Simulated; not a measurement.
LaAl15N16: field-gradient calculation (part 1 of 2)

The run: field-gradient calculation of LaAl15N16 (defect cell, 32 atoms in the cell). Method and program: DFT, PBE, plane waves, PAW, no spin polarisation.

The structure derives from an entry of the Crystallography Open Database. Figures and captions count atoms from 1; the log counts them from 0 in places.

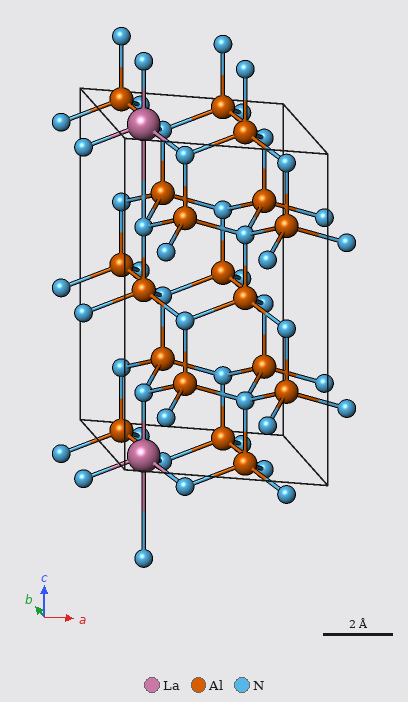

The structure as given in the input (ball-and-stick view of the cell of the calculation, seen slightly off an axis; bonded neighbours outside the cell are drawn too).

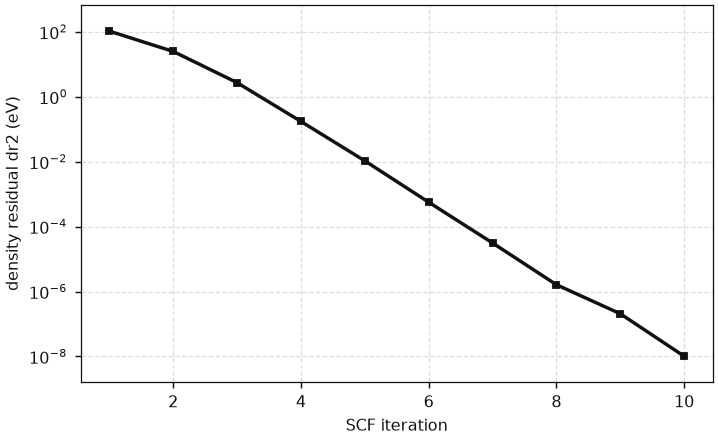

Convergence of the self-consistent field: density residual dr2 against the SCF iteration. The residual falls at every step.

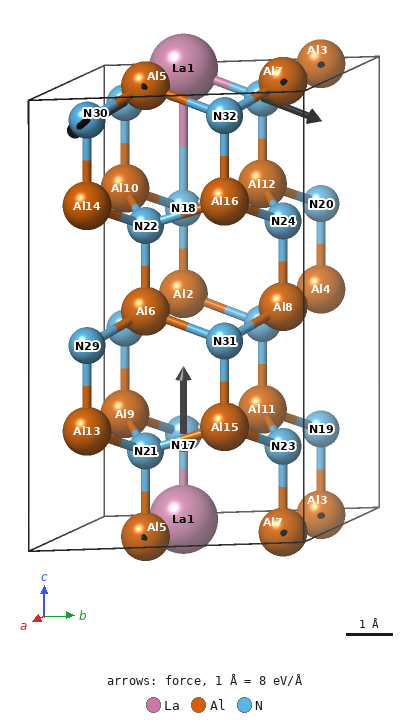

Forces on the atoms as black arrows (ball-and-stick view of the cell of the calculation, seen slightly off an axis; atoms are numbered from 1 in the order of the input); the smallest are left out. The largest act on N17 (11.97 eV/Å); N26, N28, N30 (11.48 eV/Å). The geometry is not a stationary point of this energy.

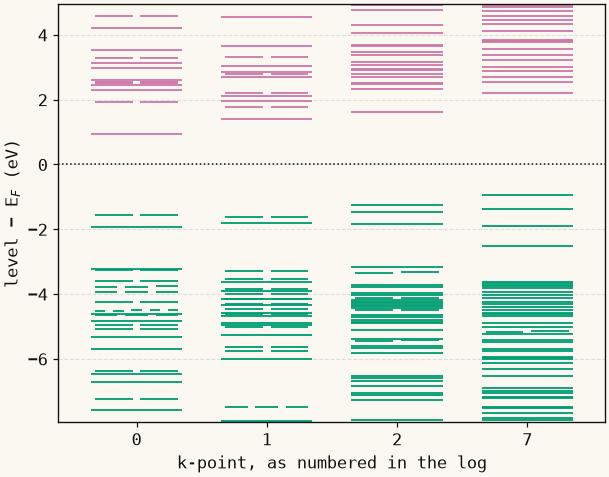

Kohn–Sham levels near the Fermi level (dotted) at the few k-points that the log prints; levels within 0.02 eV of each other stand side by side. Among these points the highest filled and lowest empty levels are 1.88 eV apart, which is the gap on the mesh.

The input that produced these results follows, with the program's output.

Input file:
```yaml
crystal:
  lattice:
    - [6.226, 0.0, 0.0]
    - [-3.113, 5.391874164, 0.0]
    - [0.0, 0.0, 9.962]
  atoms:
    - { symbol: La, position: [0.1666666666, 0.3333333334, 0.0] }
    - { symbol: Al, position: [0.1666666666, 0.3333333334, 0.5] }
    - { symbol: Al, position: [0.1666666666, 0.8333333334, 0.0] }
    - { symbol: Al, position: [0.1666666666, 0.8333333334, 0.5] }
    - { symbol: Al, position: [0.6666666666, 0.3333333334, 0.0] }
    - { symbol: Al, position: [0.6666666666, 0.3333333334, 0.5] }
    - { symbol: Al, position: [0.6666666666, 0.8333333334, 0.0] }
    - { symbol: Al, position: [0.6666666666, 0.8333333334, 0.5] }
    - { symbol: Al, position: [0.3333333334, 0.1666666666, 0.25] }
    - { symbol: Al, position: [0.3333333334, 0.1666666666, 0.75] }
    - { symbol: Al, position: [0.3333333334, 0.6666666666, 0.25] }
    - { symbol: Al, position: [0.3333333334, 0.6666666666, 0.75] }
    - { symbol: Al, position: [0.8333333334, 0.1666666666, 0.25] }
    - { symbol: Al, position: [0.8333333334, 0.1666666666, 0.75] }
    - { symbol: Al, position: [0.8333333334, 0.6666666666, 0.25] }
    - { symbol: Al, position: [0.8333333334, 0.6666666666, 0.75] }
    - { symbol: "N", position: [0.1666666666, 0.3333333334, 0.19] }
    - { symbol: "N", position: [0.1666666666, 0.3333333334, 0.69] }
    - { symbol: "N", position: [0.1666666666, 0.8333333334, 0.19] }
    - { symbol: "N", position: [0.1666666666, 0.8333333334, 0.69] }
    - { symbol: "N", position: [0.6666666666, 0.3333333334, 0.19] }
    - { symbol: "N", position: [0.6666666666, 0.3333333334, 0.69] }
    - { symbol: "N", position: [0.6666666666, 0.8333333334, 0.19] }
    - { symbol: "N", position: [0.6666666666, 0.8333333334, 0.69] }
    - { symbol: "N", position: [0.3333333334, 0.1666666666, 0.44] }
    - { symbol: "N", position: [0.3333333334, 0.1666666666, 0.94] }
    - { symbol: "N", position: [0.3333333334, 0.6666666666, 0.44] }
    - { symbol: "N", position: [0.3333333334, 0.6666666666, 0.94] }
    - { symbol: "N", position: [0.8333333334, 0.1666666666, 0.44] }
    - { symbol: "N", position: [0.8333333334, 0.1666666666, 0.94] }
    - { symbol: "N", position: [0.8333333334, 0.6666666666, 0.44] }
    - { symbol: "N", position: [0.8333333334, 0.6666666666, 0.94] }
kpoints:
  mp_grid: { grid: [4, 4, 2] }
scf:
  occupations: { method: methfessel_paxton, width: 0.025 }
  initial_density: { chi_scale: 0.1 }
hamiltonian:
  xc: pbe
  pseudopotentials: { kind: paw }
output:
  forces: true
  stress: true
  populations: true
  efg:
    quadrupole_moments_barn: { La: 0.206, Al: 0.1466, "N": 0.02044 }
    contact_densities: true
```

Launch command:
```bash
dft run input.yaml --threads 1 --pin off --max-ram 3072MiB --backend cpu --events-out ev --progress --plain --runs-dir out
```

Log:
```
La: projections on atomic orbitals take those of the free atom [Kr 4d10] 4f0 5s2 5p6 5d1 6s2, of charge +0.00 (hamiltonian.pseudopotentials.projection_atoms); the dataset's partial waves leave at most 1.9e-5 of an orbital's norm unspanned inside its sphere
La: output.efg is read without spin–orbit coupling, which moves field gradients at and beside such atoms by some per cent and up to a factor of two; PAW files take it under magnetization.noncollinear and magnetization.spin_orbit
Engine: dft, aarch64-unknown-linux-gnu
Pseudopotentials: kind: paw
Pseudopotential: La, paw, valence charge 11, recommended cutoff 420 eV (normal), La.paw
Pseudopotential: Al, paw, valence charge 3, recommended cutoff 420 eV (normal), Al.paw
Pseudopotential: N, paw, valence charge 5, recommended cutoff 420 eV (normal), N.paw
Functional definition: PBE
  parameter kappa = 0.804
  parameter beta = 0.06672455060314922
  exchange = pbe_x(kappa = kappa, mu = beta*pi^2/3)
  correlation = pbe_c(beta = beta)
Crystal: 32 atoms, lattice volume = 334.422 Å³
Basis set: ecut = 420 eV, 6537 PW (Γ), exchange–correlation on 90×90×144 points (8 copies of the dense FFT grid, shifted against one another)
Bands: 100, of which v1, the nominal top of the filled ones, is band 68 counted from 1 (67 counted from 0)
Symmetry: 6 space group operations
Space group: P3m1 (ITA 156), of the structure as read, at distance tolerance 6.9e-5 Å
k-points: 8 of 32 (time reversal used)
Non-local potential: La, projectors of the file, l = 0: 3, l = 1: 2, l = 2: 2, l = 3: 3
Non-local potential: Al, projectors of the file, l = 0: 2, l = 1: 2, l = 2: 1
Non-local potential: N, projectors of the file, l = 0: 2, l = 1: 2, l = 2: 1
PAW form: soft (Blöchl's): semilocal exchange-correlation on the pseudo side does not see the compensation charge
PAW one-centre angular grid: La, 590 points (default); XC on 64 Gauss nodes
PAW one-centre angular grid: Al, 110 points (default); XC on 64 Gauss nodes
PAW one-centre angular grid: N, 110 points (default); XC on 64 Gauss nodes
Initial density: superposition of atomic densities (chi_scale 0.1, normalization cell, long waves kept (reshape's long-wave potential 0.48 eV rms))
Initial wavefunctions: pseudopotential atomic-orbital guess
Functional: x = pbe(κ = 0.804, μ = 0.2195149727645171), c = pbe(β = 0.06672455060314922)
SCF iter   1: F=—  HF=-20521.494968 eV  |F-HF|=—  |Δ(HF+E_count)|=         —  Δρ=1.43e-1  dr2=1.06e2  ethr=3.10e-3  ⟨swp⟩=6.1  Hψ=3428  notcnv=0  defer=35
preconditioner: auto → Resta (q_TF=auto, 2.348 Å⁻¹)  ε∞=4.4  [insulator: Δε(μ)=1.538 eV  Ē_g=12.677 eV  σ=0.025 eV  W_gap=1.00  n_scr=72 (ndim 8)  ℏωp=23.5 eV  f_vac=0.000  D(μ)=0.00/eV (n_scr^D=0)  ε∞_Penn≈4.4]
SCF iter   2: F=—  HF=-20495.867937 eV  |F-HF|=—  |Δ(HF+E_count)|=    2.56e1  S|Δr|=    0.00e0  Δρ=5.85e-2  dr2=2.51e1  ethr=3.10e-3  ⟨swp⟩=3.0  Hψ=1549  notcnv=0  defer=206
SCF iter   3: F=—  HF=-20489.777967 eV  |F-HF|=—  |Δ(HF+E_count)|=    6.09e0  S|Δr|=    0.00e0  Δρ=1.99e-2  dr2=2.74e0  ethr=3.10e-3  ⟨swp⟩=4.0  Hψ=1850  notcnv=0  defer=217
SCF iter   4: F=—  HF=-20489.139780 eV  |F-HF|=—  |Δ(HF+E_count)|=   6.38e-1  S|Δr|=    0.00e0  Δρ=5.39e-3  dr2=1.75e-1  ethr=2.02e-3  ⟨swp⟩=3.4  Hψ=1034  notcnv=0  defer=211
SCF iter   5: F=—  HF=-20489.099771 eV  |F-HF|=—  |Δ(HF+E_count)|=   4.00e-2  S|Δr|=    0.00e0  Δρ=1.62e-3  dr2=1.07e-2  ethr=1.28e-4  ⟨swp⟩=3.2  Hψ=1550  notcnv=0  defer=211
SCF iter   6: F=—  HF=-20489.097157 eV  |F-HF|=—  |Δ(HF+E_count)|=   2.61e-3  S|Δr|=    0.00e0  Δρ=3.89e-4  dr2=5.68e-4  ethr=7.86e-6  ⟨swp⟩=3.1  Hψ=1218  notcnv=0  defer=211
SCF iter   7: F=—  HF=-20489.097110 eV  |F-HF|=—  |Δ(HF+E_count)|=   4.76e-5  S|Δr|=    0.00e0  Δρ=8.78e-5  dr2=3.15e-5  ethr=4.18e-7  ⟨swp⟩=2.0  Hψ=1128  notcnv=0  defer=211
SCF iter   8: F=—  HF=-20489.095144 eV  |F-HF|=—  |Δ(HF+E_count)|=   1.97e-3  S|Δr|=    0.00e0  Δρ=2.18e-5  dr2=1.63e-6  ethr=2.32e-8  ⟨swp⟩=2.0  Hψ=1344  notcnv=0  defer=211
SCF iter   9: F=—  HF=-20489.095145 eV  |F-HF|=—  |Δ(HF+E_count)|=   2.79e-7  S|Δr|=    0.00e0  Δρ=8.26e-6  dr2=2.08e-7  ethr=1.20e-9  ⟨swp⟩=2.0  Hψ=1133  notcnv=0  defer=211
SCF iter  10: F=-20489.095145 eV  HF=-20489.095145 eV  |F-HF|=1.62e-9  |Δ(HF+E_count)|=   3.94e-9  S|Δr|=    0.00e0  Δρ=1.78e-6  dr2=1.02e-8  ethr=7.35e-11  ⟨swp⟩=19.0  Hψ=6322  notcnv=0
SCF 1 converged in 10 iterations: F = -20489.095145 eV  dr2 = 1.02e-8
  greatest PAW one-centre occupation: 0.971 electrons in one spin orbital (limit 2), on the La atom at site 0 (counted from 0), in its partial waves of l = 0
SCF converged after 10 iterations
Stability not checked: this state was not tested for a lower state beside it, because cold or Methfessel-Paxton smearing, or corrected tetrahedra, fill the levels in a way that the test cannot read (fill_not_monotonic; see scf.lower_state_search)
Free energy (F): -20489.095145 eV
Harris-Foulkes:  -20489.095145 eV  (|F-HF|=1.62e-9)
Internal energy: -20489.095145 eV  (E = F + TS)
E sigma→0 (E₀):  -20489.095145 eV
Fermi energy:    10.950455 eV
Step filling:    the computed levels leave a gap of 1.8818 eV = 75.3 smearing widths at the electron count; against every level under it full and every level over it empty, smearing changes F+E_penalty+E_count by +0.00e0 meV and its σ→0 estimate by +0.00e0 meV
--- Per-component energies (eV) ---
  E_band       = 303.473818
  E_kinetic    = 2772.376193
  E_local      = -4159.209876  (includes V_loc(G=0)·N_el)
  E_nonlocal   = 980.554413
  E_hartree    = 1504.848135
  E_xc         = -1743.644511
  E_vxc        = -1865.531352  (∫ρ·V_xc dr)
  E_paw        = -14475.263287  (= ΣΔE_a)
  E_vpaw       = -434.415551  (= ΣTr[D̂ρ^β])
  E_aug_tail   = 0.001557  (compensation charges beyond the density's cutoff)
  E_ewald      = -5368.757768
  E_smearing   = -0.000000  (= −TS)
  E_closure    = 0.000000  (closes the sum)
  Σ components = -20489.095145   (vs F -20489.095145, Δ=0.00e0)
--- Forces (eV/Å), atoms counted from 1 ---
  atom   1  La     0.00000000     0.00000000    -0.60649211
  atom   2  Al    -0.00000000    -0.00000000    -0.50437293
  atom   3  Al     0.60018370     0.34651622    -0.58277966
  atom   4  Al     0.03051580     0.01761830    -0.03447687
  atom   5  Al    -0.00000000    -0.69303244    -0.58277966
  atom   6  Al    -0.00000000    -0.03523661    -0.03447687
  atom   7  Al    -0.60018370     0.34651622    -0.58277966
  atom   8  Al    -0.03051580     0.01761830    -0.03447687
  atom   9  Al     0.04318219    -0.02493125     0.67527685
  atom  10  Al     0.69853900    -0.40330168    -0.22454556
  atom  11  Al     0.00000000     0.04986250     0.67527685
  atom  12  Al     0.00000000     0.80660336    -0.22454556
  atom  13  Al    -0.04318219    -0.02493125     0.67527685
  atom  14  Al    -0.69853900    -0.40330168    -0.22454556
  atom  15  Al     0.00000000     0.00000000     0.10844608
  atom  16  Al     0.00000000     0.00000000    -0.40276395
  atom  17  N      0.00000000     0.00000000    11.96973242
  atom  18  N     -0.00000000    -0.00000000     0.49262550
  atom  19  N     -0.07572718    -0.04372111    -0.08004647
  atom  20  N     -0.15129485    -0.08735012    -0.02988549
  atom  21  N     -0.00000000     0.08744222    -0.08004647
  atom  22  N      0.00000000     0.17470024    -0.02988549
  atom  23  N      0.07572718    -0.04372111    -0.08004647
  atom  24  N      0.15129485    -0.08735012    -0.02988549
  atom  25  N      0.13093202    -0.07559364     0.20438067
  atom  26  N      9.40789618    -5.43165139    -3.70955632
  atom  27  N      0.00000000     0.15118728     0.20438067
  atom  28  N      0.00000000    10.86330278    -3.70955632
  atom  29  N     -0.13093202    -0.07559364     0.20438067
  atom  30  N     -9.40789618    -5.43165139    -3.70955632
  atom  31  N      0.00000000     0.00000000    -0.04250329
  atom  32  N      0.00000000     0.00000000     0.32991759
  max |Σ_I F_I| component: 3.09e-4 eV/Å
```

Run time: the run behind this (32 atoms in its input) took 39 s of wall time on one thread of Arm Neoverse V2, with a peak memory of 0.66 GiB. The host was shared with other jobs. The program was a development build.
